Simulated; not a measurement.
# Geometry relaxation, with input and output: Si8ClO16 (part 2 of 3)

The same run, continued: Si8ClO16 (slab, 25 atoms in the cell); DFT PBE-D3(BJ), scalar-relativistic, plane waves, PAW, PAW set soft_1, spin-polarised; cutoff 420 eV, 2×2×1 k-mesh, Gaussian smearing of 0.05 eV, collinear spins. The structure derives from an entry of the Crystallography Open Database. The input holds or restrains some coordinates. It belongs to a series of runs on one base structure; here: end point B relaxed.

**Log, continued**
```
relax step   4: F+E_penalty+E_count = -15255.15543357 eV  Δ(F+E_penalty+E_count) = -1.233e-1 eV  max|allowed force component| = 6.050e-1 eV/Å  Δτ_max = 0.2000 Å  (15 SCF iters, dr2 threshold 6.25e-5 eV, accepted)
preconditioner: auto → Resta (q_TF=auto, 2.152 Å⁻¹)  ε∞=2.5  [insulator: Δε(μ)=0.155 eV  Ē_g=15.020 eV  σ=0.050 eV  W_gap=0.97  n_scr=94 (ndim 8)  ℏωp=18.2 eV  f_vac=0.538  D(μ)=0.57/eV (n_scr^D=2)  ε∞_Penn≈2.5  vacuum switching on, ρ_ref=1.6e-2 e/Å³]
spin=Collinear: Resta preconditioning applied to the charge; magnetization (m = ρ↑ − ρ↓) channel mixes plain (no charge-response kernel on spin).
  greatest PAW one-centre occupation: 0.917 electrons in one spin orbital (limit 2), on the Cl atom at site 24 (counted from 0), in its partial waves of l = 0
relax step   5: F+E_penalty+E_count = -15255.25733034 eV  Δ(F+E_penalty+E_count) = -1.019e-1 eV  max|allowed force component| = 4.252e-1 eV/Å  Δτ_max = 0.1254 Å  (9 SCF iters, dr2 threshold 2.54e-5 eV, accepted)
preconditioner: auto → Resta (q_TF=auto, 2.152 Å⁻¹)  ε∞=2.5  [insulator: Δε(μ)=0.137 eV  Ē_g=15.007 eV  σ=0.050 eV  W_gap=0.95  n_scr=94 (ndim 8)  ℏωp=18.2 eV  f_vac=0.537  D(μ)=0.98/eV (n_scr^D=2)  ε∞_Penn≈2.5  vacuum switching on, ρ_ref=1.6e-2 e/Å³]
spin=Collinear: Resta preconditioning applied to the charge; magnetization (m = ρ↑ − ρ↓) channel mixes plain (no charge-response kernel on spin).
preconditioner: auto → LDOS  [metal: Δε(μ)=0.036 eV  Ē_g=15.012 eV  σ=0.050 eV  W_gap=0.39  n_scr=94 (ndim 8)  ℏωp=18.2 eV  f_vac=0.537  D(μ)=5.97/eV (n_scr^D=26)]
spin=Collinear: LDOS preconditioning applied to the charge; magnetization (m = ρ↑ − ρ↓) channel mixes plain (no charge-response kernel on spin).
  greatest PAW one-centre occupation: 0.915 electrons in one spin orbital (limit 2), on the Cl atom at site 24 (counted from 0), in its partial waves of l = 0
relax step   6: F+E_penalty+E_count = -15255.29858723 eV  Δ(F+E_penalty+E_count) = -4.126e-2 eV  max|allowed force component| = 2.773e-1 eV/Å  Δτ_max = 0.2000 Å  (12 SCF iters, dr2 threshold 7.33e-5 eV, accepted)
preconditioner: auto → LDOS  [metal: Δε(μ)=0.006 eV  Ē_g=15.029 eV  σ=0.050 eV  W_gap=0.07  n_scr=94 (ndim 8)  ℏωp=18.2 eV  f_vac=0.538  D(μ)=8.73/eV (n_scr^D=48)]
spin=Collinear: LDOS preconditioning applied to the charge; magnetization (m = ρ↑ − ρ↓) channel mixes plain (no charge-response kernel on spin).
preconditioner: auto → Resta (q_TF=auto, 2.152 Å⁻¹)  ε∞=2.5  [insulator: Δε(μ)=0.131 eV  Ē_g=14.997 eV  σ=0.050 eV  W_gap=0.59  n_scr=94 (ndim 8)  ℏωp=18.2 eV  f_vac=0.538  D(μ)=7.66/eV (n_scr^D=32)  ε∞_Penn≈2.5  vacuum switching on, ρ_ref=1.6e-2 e/Å³]
spin=Collinear: Resta preconditioning applied to the charge; magnetization (m = ρ↑ − ρ↓) channel mixes plain (no charge-response kernel on spin).
relax step   7: F+E_penalty+E_count = -15255.38213946 eV  Δ(F+E_penalty+E_count) = -8.355e-2 eV  max|allowed force component| = 1.293e0 eV/Å  Δτ_max = 0.1729 Å  (16 SCF iters, dr2 threshold 3.27e-5 eV, accepted)
preconditioner: auto → LDOS  [metal: Δε(μ)=0.015 eV  Ē_g=15.020 eV  σ=0.050 eV  W_gap=0.17  n_scr=94 (ndim 8)  ℏωp=18.2 eV  f_vac=0.541  D(μ)=5.78/eV (n_scr^D=22)]
spin=Collinear: LDOS preconditioning applied to the charge; magnetization (m = ρ↑ − ρ↓) channel mixes plain (no charge-response kernel on spin).
preconditioner: auto → Resta (q_TF=auto, 2.152 Å⁻¹)  ε∞=2.5  [insulator: Δε(μ)=0.065 eV  Ē_g=15.018 eV  σ=0.050 eV  W_gap=0.52  n_scr=94 (ndim 8)  ℏωp=18.2 eV  f_vac=0.541  D(μ)=8.71/eV (n_scr^D=48)  ε∞_Penn≈2.5  vacuum switching on, ρ_ref=1.6e-2 e/Å³]
spin=Collinear: Resta preconditioning applied to the charge; magnetization (m = ρ↑ − ρ↓) channel mixes plain (no charge-response kernel on spin).
relax step   8: F+E_penalty+E_count = -15255.62749796 eV  Δ(F+E_penalty+E_count) = -2.454e-1 eV  max|allowed force component| = 9.431e-1 eV/Å  Δτ_max = 0.1945 Å  (11 SCF iters, dr2 threshold 1.00e-4 eV, accepted)
preconditioner: auto → LDOS  [metal: Δε(μ)=0.014 eV  Ē_g=15.100 eV  σ=0.050 eV  W_gap=0.16  n_scr=94 (ndim 8)  ℏωp=18.2 eV  f_vac=0.544  D(μ)=5.58/eV (n_scr^D=22)]
spin=Collinear: LDOS preconditioning applied to the charge; magnetization (m = ρ↑ − ρ↓) channel mixes plain (no charge-response kernel on spin).
relax step   9: F+E_penalty+E_count = -15255.90783337 eV  Δ(F+E_penalty+E_count) = -2.803e-1 eV  max|allowed force component| = 1.140e0 eV/Å  Δτ_max = 0.1950 Å  (14 SCF iters, dr2 threshold 1.00e-4 eV, accepted)
preconditioner: auto → Resta (q_TF=auto, 2.152 Å⁻¹)  ε∞=2.4  [insulator: Δε(μ)=0.051 eV  Ē_g=15.305 eV  σ=0.050 eV  W_gap=0.52  n_scr=94 (ndim 8)  ℏωp=18.2 eV  f_vac=0.547  D(μ)=5.52/eV (n_scr^D=22)  ε∞_Penn≈2.4  vacuum switching on, ρ_ref=1.7e-2 e/Å³]
spin=Collinear: Resta preconditioning applied to the charge; magnetization (m = ρ↑ − ρ↓) channel mixes plain (no charge-response kernel on spin).
preconditioner: auto → LDOS  [metal: Δε(μ)=0.001 eV  Ē_g=15.304 eV  σ=0.050 eV  W_gap=0.01  n_scr=94 (ndim 8)  ℏωp=18.2 eV  f_vac=0.547  D(μ)=5.76/eV (n_scr^D=22)]
spin=Collinear: LDOS preconditioning applied to the charge; magnetization (m = ρ↑ − ρ↓) channel mixes plain (no charge-response kernel on spin).
  greatest PAW one-centre occupation: 0.910 electrons in one spin orbital (limit 2), on the Cl atom at site 24 (counted from 0), in its partial waves of l = 0
relax step  10: F+E_penalty+E_count = -15256.39842494 eV  Δ(F+E_penalty+E_count) = -4.906e-1 eV  max|allowed force component| = 1.084e0 eV/Å  Δτ_max = 0.1954 Å  (18 SCF iters, dr2 threshold 1.00e-4 eV, accepted)
preconditioner: auto → Resta (q_TF=auto, 2.152 Å⁻¹)  ε∞=2.4  [insulator: Δε(μ)=0.094 eV  Ē_g=15.586 eV  σ=0.050 eV  W_gap=0.81  n_scr=94 (ndim 8)  ℏωp=18.2 eV  f_vac=0.554  D(μ)=2.34/eV (n_scr^D=4)  ε∞_Penn≈2.4  vacuum switching on, ρ_ref=1.8e-2 e/Å³]
spin=Collinear: Resta preconditioning applied to the charge; magnetization (m = ρ↑ − ρ↓) channel mixes plain (no charge-response kernel on spin).
WARN: the starting moments were not kept: the SCF closed with an absolute magnetisation of 1.0e-3 μB, where they sum to 1 μB in size (1 site). That is at most 0.1 of that sum. Measured as dr2_m measures the in/out step, that magnetisation stands 6.9e-8 eV from none, at or under the dr2_threshold of 1.0e-4 eV: it is no larger than a step whose dr2_m would equal this threshold. The system may hold no moment; this SCF shows only that its start led to no more than that. This SCF took its magnetisation from the state that an earlier stage of the run handed on, and the starting moments (crystal.atoms[].spin, magnetization.per_species, magnetization.initial_magnetization, or on a non-collinear deck that types none of these the spinor_matrix: blocks that start its atoms; where the total moment is fixed, keep their sum and leave initial_magnetization as it is) reach it only through that state. Under a hybrid functional, moments that its semilocal warm-up loses can be held through it (magnetization.spin_locking: {lock_spins: true, release_at_the_exchange_loop: true}, refused in a deck that types no crystal.atoms[].spin or magnetization.per_species, and beside md: or magnetic_configurations:, beside output.atomic_orbital_hamiltonian at one k-point under exchange of full range, and beside output.current_voltage). To try another start, change the starting moments or, where the run itself opened from a saved state (the deck's checkpoint.read, a session's seed or a resume), run it without that state.
  greatest PAW one-centre occupation: 0.907 electrons in one spin orbital (limit 2), on the Cl atom at site 24 (counted from 0), in its partial waves of l = 0
relax step  11: F+E_penalty+E_count = -15256.40120442 eV  Δ(F+E_penalty+E_count) = -2.779e-3 eV  max|allowed force component| = 2.174e0 eV/Å  Δτ_max = 0.1814 Å  (10 SCF iters, dr2 threshold 1.00e-4 eV, accepted)
preconditioner: auto → Resta (q_TF=auto, 2.152 Å⁻¹)  ε∞=2.4  [insulator: Δε(μ)=0.152 eV  Ē_g=15.433 eV  σ=0.050 eV  W_gap=0.97  n_scr=94 (ndim 8)  ℏωp=18.2 eV  f_vac=0.552  D(μ)=1.10/eV (n_scr^D=2)  ε∞_Penn≈2.4  vacuum switching on, ρ_ref=1.7e-2 e/Å³]
spin=Collinear: Resta preconditioning applied to the charge; magnetization (m = ρ↑ − ρ↓) channel mixes plain (no charge-response kernel on spin).
the starting moments were not kept: the SCF closed with an absolute magnetisation of 2.6e-4 μB, where they sum to 1 μB in size (1 site). That is at most 0.1 of that sum. Measured as dr2_m measures the in/out step, that magnetisation stands 5.8e-9 eV from none, at or under the dr2_threshold of 1.0e-4 eV: it is no larger than a step whose dr2_m would equal this threshold.
  greatest PAW one-centre occupation: 0.909 electrons in one spin orbital (limit 2), on the Cl atom at site 24 (counted from 0), in its partial waves of l = 0
relax step  12: F+E_penalty+E_count = -15256.59319934 eV  Δ(F+E_penalty+E_count) = -1.920e-1 eV  max|allowed force component| = 4.382e-1 eV/Å  Δτ_max = 0.0713 Å  (8 SCF iters, dr2 threshold 1.00e-4 eV, accepted)
preconditioner: auto → Resta (q_TF=auto, 2.152 Å⁻¹)  ε∞=2.4  [insulator: Δε(μ)=0.308 eV  Ē_g=15.400 eV  σ=0.050 eV  W_gap=1.00  n_scr=94 (ndim 8)  ℏωp=18.2 eV  f_vac=0.551  D(μ)=0.00/eV (n_scr^D=0)  ε∞_Penn≈2.4  vacuum switching on, ρ_ref=1.7e-2 e/Å³]
spin=Collinear: Resta preconditioning applied to the charge; magnetization (m = ρ↑ − ρ↓) channel mixes plain (no charge-response kernel on spin).
the starting moments were not kept: the SCF closed with an absolute magnetisation of 4.4e-5 μB, where they sum to 1 μB in size (1 site). That is at most 0.1 of that sum. Measured as dr2_m measures the in/out step, that magnetisation stands 5.8e-10 eV from none, at or under the dr2_threshold of 1.2e-5 eV: it is no larger than a step whose dr2_m would equal this threshold.
  greatest PAW one-centre occupation: 0.908 electrons in one spin orbital (limit 2), on the Cl atom at site 24 (counted from 0), in its partial waves of l = 0
relax step  13: F+E_penalty+E_count = -15256.61757195 eV  Δ(F+E_penalty+E_count) = -2.437e-2 eV  max|allowed force component| = 6.118e-1 eV/Å  Δτ_max = 0.0711 Å  (9 SCF iters, dr2 threshold 1.20e-5 eV, accepted)
preconditioner: auto → Resta (q_TF=auto, 2.152 Å⁻¹)  ε∞=2.4  [insulator: Δε(μ)=0.286 eV  Ē_g=15.408 eV  σ=0.050 eV  W_gap=1.00  n_scr=94 (ndim 8)  ℏωp=18.2 eV  f_vac=0.553  D(μ)=0.00/eV (n_scr^D=0)  ε∞_Penn≈2.4  vacuum switching on, ρ_ref=1.7e-2 e/Å³]
spin=Collinear: Resta preconditioning applied to the charge; magnetization (m = ρ↑ − ρ↓) channel mixes plain (no charge-response kernel on spin).
the starting moments were not kept: the SCF closed with an absolute magnetisation of 5.4e-5 μB, where they sum to 1 μB in size (1 site). That is at most 0.1 of that sum. Measured as dr2_m measures the in/out step, that magnetisation stands 9.5e-10 eV from none, at or under the dr2_threshold of 2.3e-5 eV: it is no larger than a step whose dr2_m would equal this threshold.
relax step  14: F+E_penalty+E_count = -15256.58464719 eV  Δ(F+E_penalty+E_count) = +3.292e-2 eV  max|allowed force component| = 1.014e0 eV/Å  Δτ_max = 0.2000 Å  (10 SCF iters, dr2 threshold 2.34e-5 eV, rejected (line search))
preconditioner: auto → Resta (q_TF=auto, 2.152 Å⁻¹)  ε∞=2.4  [insulator: Δε(μ)=0.262 eV  Ē_g=15.400 eV  σ=0.050 eV  W_gap=1.00  n_scr=94 (ndim 8)  ℏωp=18.2 eV  f_vac=0.551  D(μ)=0.01/eV (n_scr^D=0)  ε∞_Penn≈2.4  vacuum switching on, ρ_ref=1.7e-2 e/Å³]
spin=Collinear: Resta preconditioning applied to the charge; magnetization (m = ρ↑ − ρ↓) channel mixes plain (no charge-response kernel on spin).
the starting moments were not kept: the SCF closed with an absolute magnetisation of 7.0e-6 μB, where they sum to 1 μB in size (1 site). That is at most 0.1 of that sum. Measured as dr2_m measures the in/out step, that magnetisation stands 1.5e-11 eV from none, at or under the dr2_threshold of 1.0e-7 eV: it is no larger than a step whose dr2_m would equal this threshold.
relax step  15: F+E_penalty+E_count = -15256.65660561 eV  Δ(F+E_penalty+E_count) = -3.903e-2 eV  max|allowed force component| = 1.227e-1 eV/Å  Δτ_max = 0.0509 Å  (12 SCF iters, accepted)
preconditioner: auto → Resta (q_TF=auto, 2.152 Å⁻¹)  ε∞=2.4  [insulator: Δε(μ)=0.262 eV  Ē_g=15.410 eV  σ=0.050 eV  W_gap=1.00  n_scr=94 (ndim 8)  ℏωp=18.2 eV  f_vac=0.552  D(μ)=0.01/eV (n_scr^D=0)  ε∞_Penn≈2.4  vacuum switching on, ρ_ref=1.7e-2 e/Å³]
spin=Collinear: Resta preconditioning applied to the charge; magnetization (m = ρ↑ − ρ↓) channel mixes plain (no charge-response kernel on spin).
the starting moments were not kept: the SCF closed with an absolute magnetisation of 1.9e-5 μB, where they sum to 1 μB in size (1 site). That is at most 0.1 of that sum. Measured as dr2_m measures the in/out step, that magnetisation stands 1.2e-10 eV from none, at or under the dr2_threshold of 9.4e-7 eV: it is no larger than a step whose dr2_m would equal this threshold.
relax step  16: F+E_penalty+E_count = -15256.65983439 eV  Δ(F+E_penalty+E_count) = -3.229e-3 eV  max|allowed force component| = 3.581e-2 eV/Å  Δτ_max = 0.0203 Å  (9 SCF iters, dr2 threshold 9.42e-7 eV, accepted)
preconditioner: auto → Resta (q_TF=auto, 2.152 Å⁻¹)  ε∞=2.4  [insulator: Δε(μ)=0.262 eV  Ē_g=15.406 eV  σ=0.050 eV  W_gap=1.00  n_scr=94 (ndim 8)  ℏωp=18.2 eV  f_vac=0.552  D(μ)=0.01/eV (n_scr^D=0)  ε∞_Penn≈2.4  vacuum switching on, ρ_ref=1.7e-2 e/Å³]
spin=Collinear: Resta preconditioning applied to the charge; magnetization (m = ρ↑ − ρ↓) channel mixes plain (no charge-response kernel on spin).
the starting moments were not kept: the SCF closed with an absolute magnetisation of 7.7e-6 μB, where they sum to 1 μB in size (1 site). That is at most 0.1 of that sum. Measured as dr2_m measures the in/out step, that magnetisation stands 1.7e-11 eV from none, at or under the dr2_threshold of 1.0e-7 eV: it is no larger than a step whose dr2_m would equal this threshold.
relax step  17: F+E_penalty+E_count = -15256.66003950 eV  Δ(F+E_penalty+E_count) = -2.051e-4 eV  max|allowed force component| = 2.084e-2 eV/Å  Δτ_max = 0.0028 Å  (7 SCF iters, accepted)
```

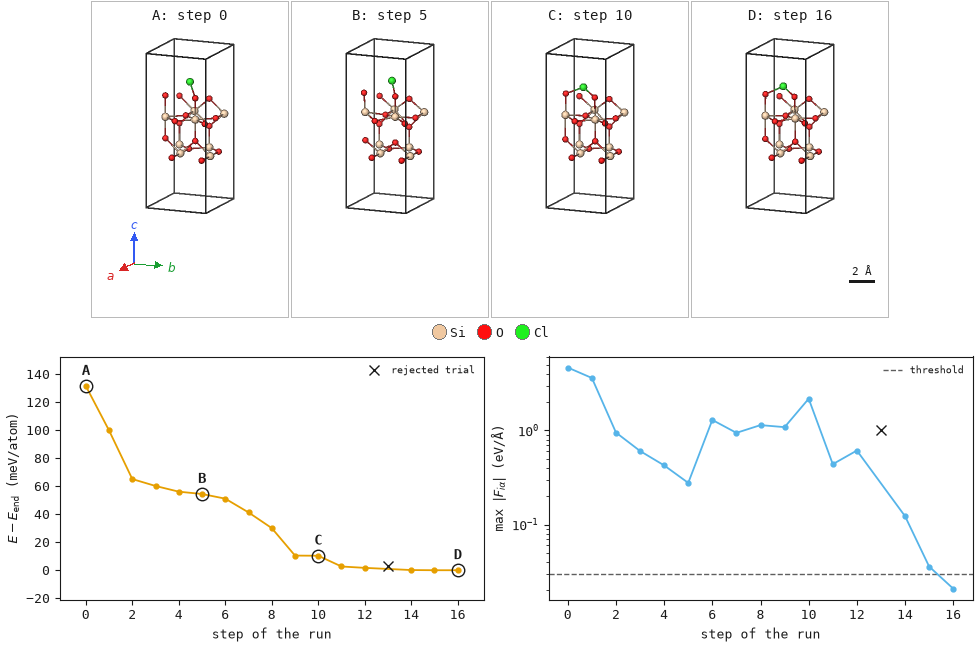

Fig. 1: Frames of the restrained relaxation (ball-and-stick view of the cell of the calculation, with the vacuum cut short (origin shifted), seen slightly off an axis) above the curves, on which the letters mark them (the first geometry is step 0 here and step 1 in the log).

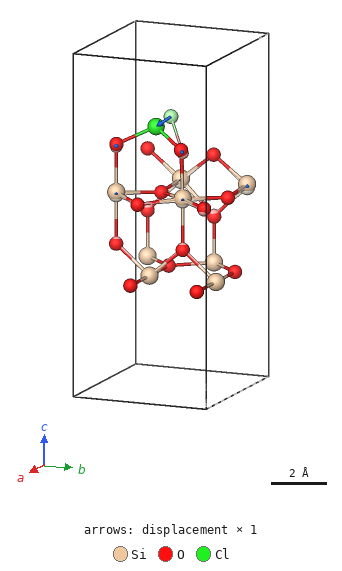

Fig. 2: Start (faint) and end (solid) with the displacements as blue arrows, at true length (ball-and-stick view of the cell of the calculation, with the vacuum cut short (origin shifted), seen slightly off an axis). After 16 geometry steps the energy has fallen by 132 meV per atom. Largest force component left free by the constraints: 4.7 eV/Å at the start, 0.021 eV/Å at the end. The line search rejected the trial step at point 13 (counted from 0) and went back. The atom that moves furthest is Cl25 (0.67 Å). Largest moves by element: Cl 0.67 Å, O 0.15 Å, Si 0.13 Å. The cell doesn't change. Distances before and after: O9–Cl25 2.312 → 1.602 Å, O17–Si19 1.806 → 1.955 Å, O15–Si20 1.763 → 1.900 Å, O21–Cl25 1.724 → 1.602 Å. New near contacts form: O9–Cl25 (2.31 → 1.60 Å). Among the angles that change: Si19–O21–Cl25 129.6° → 113.2°, O3–Si20–O15 98.4° → 88.9°, O3–Si20–O23 180.0° → 171.0°. (Atoms are counted from 1 in the order of the input.)

Cost: the PBE-D3(BJ) relaxation behind this (25 atoms in its input) took 4.1 min on 2 threads of Arm Neoverse V2, with a peak memory of 1.1 GiB. The command was `dft run input.yaml --threads 2 --pin off --max-ram 5120MiB --backend cpu --events-out ev --progress --plain --runs-dir out`. The host was shared with other jobs. The program was a development build.
